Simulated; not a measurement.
**CdO: a two-dimensional strain map**

The task, for CdO: map the energy over biaxial and axial strain.

Program: an electronic-structure code. Level of theory: DFT LDA, scalar-relativistic, plane waves, PAW. These are calculated values, not measurements.

## Step 1: The system as given

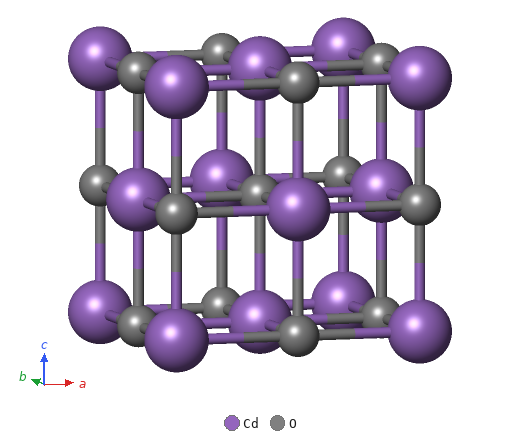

The starting structure, seen slightly off an axis (cadmium purple, oxygen grey). Atoms on the faces are drawn again on the opposite ones. The cell drawn here is the conventional one.

Coordinates:

```cif
data_structure
_symmetry_space_group_name_H-M 'P 1'
_symmetry_Int_Tables_number 1
_cell_length_a 3.3208
_cell_length_b 3.3208
_cell_length_c 3.3208
_cell_angle_alpha 60.000
_cell_angle_beta 60.000
_cell_angle_gamma 60.000
_cell_volume 25.89
loop_
_atom_site_label
_atom_site_type_symbol
_atom_site_fract_x
_atom_site_fract_y
_atom_site_fract_z
_atom_site_occupancy
Cd1 Cd 0.00000 0.00000 0.00000 1
O1 O 0.50000 0.50000 0.50000 1
```

The structure comes from the Crystallography Open Database.

## Step 2: Probe: one point at the start

The input, input.yaml:

```yaml
crystal:
  lattice:
    - [0.0, 2.34815, 2.34815]
    - [2.34815, 0.0, 2.34815]
    - [2.34815, 2.34815, 0.0]
  atoms:
    - { symbol: Cd, position: [0.0, 0.0, 0.0] }
    - { symbol: O, position: [0.5, 0.5, 0.5] }
basis:
  ecutwfc: 420
kpoints:
  mp_grid: { grid: [6, 6, 6] }
hamiltonian:
  xc: lda
scf:
  occupations: { method: gaussian, width: 0.1 }
output:
  forces: true
  stress: true
  eigenvalues: true
```

Started as:

```bash
> dft run input.yaml --threads 1 --pin off --max-ram 1228MiB --backend cpu --events-out ev --progress --plain --runs-dir out
```

Output, cut to the lines that bear on the results:

```text
[...]
SCF converged after 6 iterations
Free energy (F): -8672.719763 eV
[...]
E sigma→0 (E₀):  -8672.719140 eV
Entropy (-TS):   -0.001247 eV (-0.623 meV/atom)
Fermi energy:    12.411063 eV
[...]
--- Forces (eV/Å), atoms counted from 1 ---
  atom   1  Cd    -0.00000000     0.00000000    -0.00000000
  atom   2  O      0.00000000    -0.00000000     0.00000000
[...]
--- Stress (GPa, compression-positive) ---
       -5.862126      -0.000000       0.000000
       -0.000000      -5.862126      -0.000000
        0.000000       0.000000      -5.862126
  P = ⅓ Tr σ = -5.8621 GPa (-58.621 kbar)
--- Band table (eV; the first three rows and the last of 16) ---
  k-point 0: bands = ["-87.8233", "-48.9872", "-48.9872", "-48.9872", "-4.8185", "5.6649", "5.6649", "5.6649", "5.9664", "5.9664", "10.9102", "10.9102", "10.9102", "11.8099", "26.6807", "29.2318", "29.2318"]
[...]
```

Wall time 0.72 s (1 thread of an Arm CPU, shared host); peak memory 0.25 GiB.

No relaxation comes first: the listed cell is the starting point.

## Step 3: Zero of the scan

input.yaml: that of step 2 with these lines changed.

```diff
@@ -11,3 +11,3 @@
 kpoints:
-  mp_grid: { grid: [6, 6, 6] }
+  mp_grid: { grid: [18, 18, 18] }
 hamiltonian:
@@ -15,3 +15,3 @@
 scf:
-  occupations: { method: gaussian, width: 0.1 }
+  occupations: { method: gaussian, width: 0.15 }
 output:
```

Started as:

```bash
> dft run input.yaml --threads 1 --pin off --max-ram 1228MiB --backend cpu --events-out ev --progress --plain --runs-dir out
```

Output, cut to the lines that bear on the results:

```text
Warning: RAYON_NUM_THREADS=1 ignored (pool sized by the plan → 1); use --threads N
[...]
Pseudopotentials: kind: paw
Pseudopotential: Cd, paw, valence charge 20, recommended cutoff 420 eV (normal), Cd.paw
Pseudopotential: O, paw, valence charge 6, recommended cutoff 420 eV (normal), O.paw
Functional definition: SPW92
[...]
Crystal: 2 atoms, lattice volume = 25.894 Å³
Basis set: ecut = 420 eV, 531 PW (Γ)
Bands: 17, of which v1, the nominal top of the filled ones, is band 13 counted from 1 (12 counted from 0)
Symmetry: 48 space group operations
Space group: Fm-3m (ITA 225), of the structure as read, at distance tolerance 3.0e-5 Å
k-points: 195 of 5832
[...]
SCF iter   1: F=—  HF=-8672.742821 eV  |F-HF|=—  |Δ(HF+E_count)|=         —  Δρ=1.96e-2  dr2=8.63e-2  ethr=1.77e-3  ⟨swp⟩=4.3  Hψ=14012  notcnv=0
[...]
SCF iter   6: F=-8672.718934 eV  HF=-8672.718934 eV  |F-HF|=9.64e-10  |Δ(HF+E_count)|=   1.01e-8  Δρ=4.12e-6  dr2=2.43e-9  ethr=2.17e-10  ⟨swp⟩=2.1  Hψ=11702  notcnv=0
[...]
SCF converged after 6 iterations
Free energy (F): -8672.718934 eV
[...]
E sigma→0 (E₀):  -8672.718375 eV
Entropy (-TS):   -0.001119 eV (-0.559 meV/atom)
Fermi energy:    12.449537 eV
[...]
--- Forces (eV/Å), atoms counted from 1 ---
  atom   1  Cd    -0.00000000    -0.00000000     0.00000000
  atom   2  O      0.00000000     0.00000000     0.00000000
[...]
--- Stress (GPa, compression-positive) ---
       -5.890649       0.000000       0.000000
       -0.000000      -5.890649       0.000000
       -0.000000      -0.000000      -5.890649
  P = ⅓ Tr σ = -5.8906 GPa (-58.906 kbar)
--- Band table (eV; the first three rows and the last of 195) ---
  k-point 0: bands = ["-87.8211", "-48.9851", "-48.9851", "-48.9851", "-4.8167", "5.6662", "5.6662", "5.6662", "5.9680", "5.9680", "10.9121", "10.9121", "10.9121", "11.8105", "26.6806", "29.2321", "29.2321"]
[...]
```

Run time: 4 s. Hardware: 1 thread of an Arm CPU, shared host; peak memory 0.34 GiB.

Reference values: F = -8672.7189 eV; pressure -5.89 GPa; largest force 0.000 eV/Å; gap on the mesh none (metal).

## Step 4: The scan: a two-dimensional strain map

The cell is strained by p along both x and y and by q along z, with fractional coordinates fixed.

## Step 5: p = -0.050, q = -0.050

input.yaml: that of step 3 with these lines changed.

```diff
@@ -2,5 +2,5 @@
   lattice:
-    - [0.0, 2.34815, 2.34815]
-    - [2.34815, 0.0, 2.34815]
-    - [2.34815, 2.34815, 0.0]
+    - [0.0, 2.2307425, 2.2307425]
+    - [2.2307425, 0.0, 2.2307425]
+    - [2.2307425, 2.2307425, 0.0]
   atoms:
```

Started as:

```bash
> dft run input.yaml --threads 1 --pin off --max-ram 1228MiB --backend cpu --events-out ev --progress --plain --runs-dir out
```

Output, cut to the lines that bear on the results:

```text
Warning: RAYON_NUM_THREADS=1 ignored (pool sized by the plan → 1); use --threads N
[...]
Pseudopotentials: kind: paw
Pseudopotential: Cd, paw, valence charge 20, recommended cutoff 420 eV (normal), Cd.paw
Pseudopotential: O, paw, valence charge 6, recommended cutoff 420 eV (normal), O.paw
Functional definition: SPW92
[...]
Crystal: 2 atoms, lattice volume = 22.201 Å³
Basis set: ecut = 420 eV, 411 PW (Γ)
Bands: 17, of which v1, the nominal top of the filled ones, is band 13 counted from 1 (12 counted from 0)
Symmetry: 48 space group operations
Space group: Fm-3m (ITA 225), of the structure as read, at distance tolerance 2.8e-5 Å
k-points: 195 of 5832
[...]
SCF iter   1: F=—  HF=-8672.574016 eV  |F-HF|=—  |Δ(HF+E_count)|=         —  Δρ=1.81e-2  dr2=5.86e-2  ethr=1.77e-3  ⟨swp⟩=4.3  Hψ=13845  notcnv=0
[...]
SCF iter   6: F=-8672.555853 eV  HF=-8672.555853 eV  |F-HF|=9.84e-10  |Δ(HF+E_count)|=   4.39e-8  Δρ=4.60e-6  dr2=2.33e-9  ethr=3.85e-10  ⟨swp⟩=5.0  Hψ=13866  notcnv=0
[...]
SCF converged after 6 iterations
Free energy (F): -8672.555853 eV
[...]
E sigma→0 (E₀):  -8672.555582 eV
Entropy (-TS):   -0.000543 eV (-0.271 meV/atom)
Fermi energy:    15.916463 eV
[...]
--- Forces (eV/Å), atoms counted from 1 ---
  atom   1  Cd    -0.00000000     0.00000000    -0.00000000
  atom   2  O      0.00000000    -0.00000000     0.00000000
[...]
--- Stress (GPa, compression-positive) ---
       24.317777      -0.000000       0.000000
       -0.000000      24.317777      -0.000000
        0.000000      -0.000000      24.317777
  P = ⅓ Tr σ = 24.3178 GPa (243.178 kbar)
--- Band table (eV; the first three rows and the last of 195) ---
  k-point 0: bands = ["-84.6107", "-45.7874", "-45.7874", "-45.7874", "-2.7509", "8.6309", "8.6309", "8.6309", "9.0545", "9.0545", "13.6271", "13.6271", "13.6271", "15.5790", "30.0312", "33.7299", "33.7299"]
[...]
```

Wall time 4.1 s (1 thread of an Arm CPU, shared host); peak memory 0.33 GiB.

## Step 6: At p = -0.050, q = 0.000

input.yaml: that of step 5 with these lines changed.

```diff
@@ -2,4 +2,4 @@
   lattice:
-    - [0.0, 2.2307425, 2.2307425]
-    - [2.2307425, 0.0, 2.2307425]
+    - [0.0, 2.2307425, 2.34815]
+    - [2.2307425, 0.0, 2.34815]
     - [2.2307425, 2.2307425, 0.0]
```

Started as:

```bash
> dft run input.yaml --threads 1 --pin off --max-ram 1228MiB --backend cpu --events-out ev --progress --plain --runs-dir out
```

Output, cut to the lines that bear on the results:

```text
Warning: RAYON_NUM_THREADS=1 ignored (pool sized by the plan → 1); use --threads N
[...]
Pseudopotentials: kind: paw
Pseudopotential: Cd, paw, valence charge 20, recommended cutoff 420 eV (normal), Cd.paw
Pseudopotential: O, paw, valence charge 6, recommended cutoff 420 eV (normal), O.paw
Functional definition: SPW92
[...]
Crystal: 2 atoms, lattice volume = 23.370 Å³
Basis set: ecut = 420 eV, 459 PW (Γ)
Bands: 17, of which v1, the nominal top of the filled ones, is band 13 counted from 1 (12 counted from 0)
Symmetry: 16 space group operations
Space group: I4/mmm (ITA 139), of the structure as read, at distance tolerance 2.9e-5 Å
k-points: 480 of 5832
[...]
SCF iter   1: F=—  HF=-8672.682991 eV  |F-HF|=—  |Δ(HF+E_count)|=         —  Δρ=1.86e-2  dr2=6.65e-2  ethr=1.77e-3  ⟨swp⟩=4.3  Hψ=34212  notcnv=0
[...]
SCF iter   6: F=-8672.663017 eV  HF=-8672.663017 eV  |F-HF|=1.09e-10  |Δ(HF+E_count)|=   1.20e-8  Δρ=2.66e-6  dr2=7.15e-10  ethr=7.14e-11  ⟨swp⟩=2.0  Hψ=27343  notcnv=0
[...]
SCF converged after 6 iterations
Free energy (F): -8672.663017 eV
[...]
E sigma→0 (E₀):  -8672.662577 eV
Entropy (-TS):   -0.000880 eV (-0.440 meV/atom)
Fermi energy:    14.803761 eV
[...]
--- Forces (eV/Å), atoms counted from 1 ---
  atom   1  Cd    -0.00000000     0.00000000    -0.00000000
  atom   2  O      0.00000000     0.00000000     0.00000000
[...]
--- Stress (GPa, compression-positive) ---
       15.734886       0.000000       0.000000
        0.000000      15.734886       0.000000
        0.000000       0.000000       6.637922
  P = ⅓ Tr σ = 12.7026 GPa (127.026 kbar)
--- Band table (eV; the first three rows and the last of 480) ---
  k-point 0: bands = ["-85.7303", "-46.9262", "-46.8907", "-46.8907", "-3.4892", "7.4909", "7.6586", "7.6586", "7.9080", "8.0433", "12.5902", "12.5902", "12.8082", "14.2777", "28.9052", "32.1689", "32.1689"]
[...]
```

It took 9.1 s on 1 thread of an Arm CPU, shared host; peak memory 0.42 GiB.

## Step 7: p = -0.050, q = 0.050

input.yaml: that of step 6 with these lines changed.

```diff
@@ -2,4 +2,4 @@
   lattice:
-    - [0.0, 2.2307425, 2.34815]
-    - [2.2307425, 0.0, 2.34815]
+    - [0.0, 2.2307425, 2.4655575]
+    - [2.2307425, 0.0, 2.4655575]
     - [2.2307425, 2.2307425, 0.0]
```

Started as:

```bash
> dft run input.yaml --threads 1 --pin off --max-ram 1228MiB --backend cpu --events-out ev --progress --plain --runs-dir out
```

Output, cut to the lines that bear on the results:

```text
[...]
SCF converged after 7 iterations
Free energy (F): -8672.670924 eV
[...]
E sigma→0 (E₀):  -8672.670395 eV
Entropy (-TS):   -0.001059 eV (-0.530 meV/atom)
Fermi energy:    13.867994 eV
[...]
--- Forces (eV/Å), atoms counted from 1 ---
  atom   1  Cd    -0.00000000     0.00000000    -0.00000000
  atom   2  O      0.00000000     0.00000000     0.00000000
[...]
--- Stress (GPa, compression-positive) ---
        9.409761       0.000000       0.000000
        0.000000       9.409761       0.000000
        0.000000       0.000000      -3.476316
  P = ⅓ Tr σ = 5.1144 GPa (51.144 kbar)
--- Band table (eV; the first three rows and the last of 480) ---
  k-point 0: bands = ["-86.7494", "-47.9660", "-47.8943", "-47.8943", "-4.1965", "6.4618", "6.7606", "6.7606", "6.8642", "7.1098", "11.6408", "11.6408", "12.0276", "13.1571", "27.9219", "30.1650", "30.8243"]
[...]
```

Wall time 11 s (1 thread of an Arm CPU, shared host); peak memory 0.43 GiB.

## Step 8: At p = 0.000, q = -0.050

input.yaml: that of step 7 with these lines changed.

```diff
@@ -2,5 +2,5 @@
   lattice:
-    - [0.0, 2.2307425, 2.4655575]
-    - [2.2307425, 0.0, 2.4655575]
-    - [2.2307425, 2.2307425, 0.0]
+    - [0.0, 2.34815, 2.2307425]
+    - [2.34815, 0.0, 2.2307425]
+    - [2.34815, 2.34815, 0.0]
   atoms:
```

Started as:

```bash
> dft run input.yaml --threads 1 --pin off --max-ram 1228MiB --backend cpu --events-out ev --progress --plain --runs-dir out
```

Output, cut to the lines that bear on the results:

```text
[...]
SCF converged after 6 iterations
Free energy (F): -8672.719264 eV
[...]
E sigma→0 (E₀):  -8672.718787 eV
Entropy (-TS):   -0.000954 eV (-0.477 meV/atom)
Fermi energy:    13.605205 eV
[...]
--- Forces (eV/Å), atoms counted from 1 ---
  atom   1  Cd    -0.00000000     0.00000000     0.00000000
  atom   2  O      0.00000000     0.00000000    -0.00000000
[...]
--- Stress (GPa, compression-positive) ---
        0.386773       0.000000       0.000000
        0.000000       0.386773       0.000000
        0.000000       0.000000       7.162188
  P = ⅓ Tr σ = 2.6452 GPa (26.452 kbar)
--- Band table (eV; the first three rows and the last of 480) ---
  k-point 0: bands = ["-86.7998", "-47.9780", "-47.9780", "-47.9476", "-4.1767", "6.5693", "6.5693", "6.7062", "6.8922", "7.0030", "11.5935", "11.8427", "11.8427", "13.0234", "27.7884", "30.6662", "30.6990"]
[...]
```

Wall time 9.5 s (1 thread of an Arm CPU, shared host); peak memory 0.42 GiB.

## Step 9: p = 0.000, q = 0.050

input.yaml: that of step 8 with these lines changed.

```diff
@@ -2,4 +2,4 @@
   lattice:
-    - [0.0, 2.34815, 2.2307425]
-    - [2.34815, 0.0, 2.2307425]
+    - [0.0, 2.34815, 2.4655575]
+    - [2.34815, 0.0, 2.4655575]
     - [2.34815, 2.34815, 0.0]
```

Started as:

```bash
> dft run input.yaml --threads 1 --pin off --max-ram 1228MiB --backend cpu --events-out ev --progress --plain --runs-dir out
```

Output, cut to the lines that bear on the results:

```text
[...]
SCF converged after 6 iterations
Free energy (F): -8672.640863 eV
[...]
E sigma→0 (E₀):  -8672.640308 eV
Entropy (-TS):   -0.001109 eV (-0.555 meV/atom)
Fermi energy:    11.564496 eV
[...]
--- Forces (eV/Å), atoms counted from 1 ---
  atom   1  Cd    -0.00000000    -0.00000000     0.00000000
  atom   2  O      0.00000000    -0.00000000     0.00000000
[...]
--- Stress (GPa, compression-positive) ---
      -10.457470       0.000000       0.000000
        0.000000     -10.457470       0.000000
        0.000000       0.000000     -12.670196
  P = ⅓ Tr σ = -11.1950 GPa (-111.950 kbar)
--- Band table (eV; the first three rows and the last of 480) ---
  k-point 0: bands = ["-88.7559", "-49.9383", "-49.9061", "-49.9061", "-5.4370", "4.7231", "4.8306", "4.8306", "5.0146", "5.1117", "10.0567", "10.0567", "10.2653", "10.7767", "25.7183", "27.7019", "27.9434"]
[...]
```

Run time: 11 s. Hardware: 1 thread of an Arm CPU, shared host; peak memory 0.44 GiB.

## Step 10: Point p = 0.050, q = -0.050

input.yaml: that of step 9 with these lines changed.

```diff
@@ -2,5 +2,5 @@
   lattice:
-    - [0.0, 2.34815, 2.4655575]
-    - [2.34815, 0.0, 2.4655575]
-    - [2.34815, 2.34815, 0.0]
+    - [0.0, 2.4655575, 2.2307425]
+    - [2.4655575, 0.0, 2.2307425]
+    - [2.4655575, 2.4655575, 0.0]
   atoms:
```

Started as:

```bash
> dft run input.yaml --threads 1 --pin off --max-ram 1228MiB --backend cpu --events-out ev --progress --plain --runs-dir out
```

Output, cut to the lines that bear on the results:

```text
[...]
SCF converged after 7 iterations
Free energy (F): -8672.620396 eV
[...]
E sigma→0 (E₀):  -8672.619850 eV
Entropy (-TS):   -0.001093 eV (-0.547 meV/atom)
Fermi energy:    11.677509 eV
[...]
--- Forces (eV/Å), atoms counted from 1 ---
  atom   1  Cd     0.00000000     0.00000000     0.00000000
  atom   2  O      0.00000000    -0.00000000    -0.00000000
[...]
--- Stress (GPa, compression-positive) ---
      -11.375467       0.000000       0.000000
        0.000000     -11.375467      -0.000000
        0.000000      -0.000000      -5.270999
  P = ⅓ Tr σ = -9.3406 GPa (-93.406 kbar)
--- Band table (eV; the first three rows and the last of 480) ---
  k-point 0: bands = ["-88.7144", "-49.8946", "-49.8946", "-49.8388", "-5.4625", "4.7703", "4.7703", "4.9662", "5.0040", "5.1844", "9.8028", "10.3010", "10.3010", "10.9156", "25.8532", "27.7889", "27.7889"]
[...]
```

Run time: 11 s. Hardware: 1 thread of an Arm CPU, shared host; peak memory 0.44 GiB.

## Step 11: Point p = 0.050, q = 0.000

input.yaml: that of step 10 with these lines changed.

```diff
@@ -2,4 +2,4 @@
   lattice:
-    - [0.0, 2.4655575, 2.2307425]
-    - [2.4655575, 0.0, 2.2307425]
+    - [0.0, 2.4655575, 2.34815]
+    - [2.4655575, 0.0, 2.34815]
     - [2.4655575, 2.4655575, 0.0]
```

Started as:

```bash
> dft run input.yaml --threads 1 --pin off --max-ram 1228MiB --backend cpu --events-out ev --progress --plain --runs-dir out
```

Output, cut to the lines that bear on the results:

```text
Warning: RAYON_NUM_THREADS=1 ignored (pool sized by the plan → 1); use --threads N
[...]
Pseudopotentials: kind: paw
Pseudopotential: Cd, paw, valence charge 20, recommended cutoff 420 eV (normal), Cd.paw
Pseudopotential: O, paw, valence charge 6, recommended cutoff 420 eV (normal), O.paw
Functional definition: SPW92
[...]
Crystal: 2 atoms, lattice volume = 28.549 Å³
Basis set: ecut = 420 eV, 535 PW (Γ)
Bands: 17, of which v1, the nominal top of the filled ones, is band 13 counted from 1 (12 counted from 0)
Symmetry: 16 space group operations
Space group: I4/mmm (ITA 139), of the structure as read, at distance tolerance 3.1e-5 Å
k-points: 480 of 5832
[...]
SCF iter   1: F=—  HF=-8672.553116 eV  |F-HF|=—  |Δ(HF+E_count)|=         —  Δρ=2.04e-2  dr2=1.08e-1  ethr=1.77e-3  ⟨swp⟩=4.4  Hψ=34597  notcnv=0
[...]
SCF iter   6: F=-8672.525308 eV  HF=-8672.525308 eV  |F-HF|=1.13e-8  |Δ(HF+E_count)|=   7.78e-7  Δρ=1.75e-5  dr2=6.21e-8  ethr=3.85e-10  ⟨swp⟩=2.8  Hψ=30920  notcnv=0
[...]
SCF converged after 6 iterations
Free energy (F): -8672.525308 eV
[...]
E sigma→0 (E₀):  -8672.524688 eV
Entropy (-TS):   -0.001241 eV (-0.621 meV/atom)
Fermi energy:    10.632342 eV
[...]
--- Forces (eV/Å), atoms counted from 1 ---
  atom   1  Cd     0.00000000     0.00000000     0.00000000
  atom   2  O      0.00000000    -0.00000000    -0.00000000
[...]
--- Stress (GPa, compression-positive) ---
      -16.038207       0.000000       0.000000
        0.000000     -16.038207      -0.000000
       -0.000000      -0.000000     -14.964095
  P = ⅓ Tr σ = -15.6802 GPa (-156.802 kbar)
--- Band table (eV; the first three rows and the last of 480) ---
  k-point 0: bands = ["-89.6519", "-50.8198", "-50.8198", "-50.7902", "-6.0191", "3.9270", "3.9270", "4.0129", "4.1526", "4.2394", "9.2323", "9.4655", "9.4655", "9.7820", "24.7646", "26.6053", "26.6053"]
[...]
```

Run time: 10 s. Hardware: 1 thread of an Arm CPU, shared host; peak memory 0.44 GiB.

## Step 12: Point p = 0.050, q = 0.050

input.yaml: that of step 11 with these lines changed.

```diff
@@ -2,4 +2,4 @@
   lattice:
-    - [0.0, 2.4655575, 2.34815]
-    - [2.4655575, 0.0, 2.34815]
+    - [0.0, 2.4655575, 2.4655575]
+    - [2.4655575, 0.0, 2.4655575]
     - [2.4655575, 2.4655575, 0.0]
```

Started as:

```bash
> dft run input.yaml --threads 1 --pin off --max-ram 1228MiB --backend cpu --events-out ev --progress --plain --runs-dir out
```

Output, cut to the lines that bear on the results:

```text
[...]
SCF converged after 7 iterations
Free energy (F): -8672.369361 eV
[...]
E sigma→0 (E₀):  -8672.368648 eV
Entropy (-TS):   -0.001426 eV (-0.713 meV/atom)
Fermi energy:    9.744002 eV
[...]
--- Forces (eV/Å), atoms counted from 1 ---
  atom   1  Cd    -0.00000000     0.00000000     0.00000000
  atom   2  O      0.00000000    -0.00000000    -0.00000000
[...]
--- Stress (GPa, compression-positive) ---
      -19.377618      -0.000000      -0.000000
       -0.000000     -19.377618      -0.000000
       -0.000000       0.000000     -19.377618
  P = ⅓ Tr σ = -19.3776 GPa (-193.776 kbar)
--- Band table (eV; the first three rows and the last of 195) ---
  k-point 0: bands = ["-90.5120", "-51.6674", "-51.6674", "-51.6674", "-6.5649", "3.1464", "3.1464", "3.1464", "3.3635", "3.3635", "8.6924", "8.6924", "8.6924", "8.8229", "23.8177", "25.5164", "25.5164"]
[...]
```

Run time: 4.8 s. Hardware: 1 thread of an Arm CPU, shared host; peak memory 0.34 GiB.

## Step 13: p = -0.050, q = -0.025

input.yaml: that of step 12 with these lines changed.

```diff
@@ -2,5 +2,5 @@
   lattice:
-    - [0.0, 2.4655575, 2.4655575]
-    - [2.4655575, 0.0, 2.4655575]
-    - [2.4655575, 2.4655575, 0.0]
+    - [0.0, 2.2307425, 2.28944625]
+    - [2.2307425, 0.0, 2.28944625]
+    - [2.2307425, 2.2307425, 0.0]
   atoms:
```

Started as:

```bash
> dft run input.yaml --threads 1 --pin off --max-ram 1228MiB --backend cpu --events-out ev --progress --plain --runs-dir out
```

Output, cut to the lines that bear on the results:

```text
Warning: RAYON_NUM_THREADS=1 ignored (pool sized by the plan → 1); use --threads N
[...]
Pseudopotentials: kind: paw
Pseudopotential: Cd, paw, valence charge 20, recommended cutoff 420 eV (normal), Cd.paw
Pseudopotential: O, paw, valence charge 6, recommended cutoff 420 eV (normal), O.paw
Functional definition: SPW92
[...]
Crystal: 2 atoms, lattice volume = 22.786 Å³
Basis set: ecut = 420 eV, 443 PW (Γ)
Bands: 17, of which v1, the nominal top of the filled ones, is band 13 counted from 1 (12 counted from 0)
Symmetry: 16 space group operations
Space group: I4/mmm (ITA 139), of the structure as read, at distance tolerance 2.8e-5 Å
k-points: 480 of 5832
[...]
SCF iter   1: F=—  HF=-8672.644563 eV  |F-HF|=—  |Δ(HF+E_count)|=         —  Δρ=1.84e-2  dr2=6.26e-2  ethr=1.77e-3  ⟨swp⟩=4.3  Hψ=34153  notcnv=0
[...]
SCF iter   6: F=-8672.625465 eV  HF=-8672.625465 eV  |F-HF|=1.47e-10  |Δ(HF+E_count)|=   1.02e-8  Δρ=2.56e-6  dr2=6.74e-10  ethr=6.64e-11  ⟨swp⟩=2.0  Hψ=27671  notcnv=0
[...]
SCF converged after 6 iterations
Free energy (F): -8672.625465 eV
[...]
E sigma→0 (E₀):  -8672.625103 eV
Entropy (-TS):   -0.000724 eV (-0.362 meV/atom)
Fermi energy:    15.324140 eV
[...]
--- Forces (eV/Å), atoms counted from 1 ---
  atom   1  Cd    -0.00000000     0.00000000    -0.00000000
  atom   2  O      0.00000000     0.00000000    -0.00000000
[...]
--- Stress (GPa, compression-positive) ---
       19.690569       0.000000       0.000000
        0.000000      19.690569       0.000000
        0.000000       0.000000      14.303533
  P = ⅓ Tr σ = 17.8949 GPa (178.949 kbar)
--- Band table (eV; the first three rows and the last of 480) ---
  k-point 0: bands = ["-85.1831", "-46.3690", "-46.3517", "-46.3517", "-3.1235", "8.0464", "8.1354", "8.1354", "8.4692", "8.5392", "13.0971", "13.0971", "13.2124", "14.9026", "29.4480", "32.9196", "32.9196"]
[...]
```

Run time: 9.1 s. Hardware: 1 thread of an Arm CPU, shared host; peak memory 0.42 GiB.

[end of part 1 of 2]
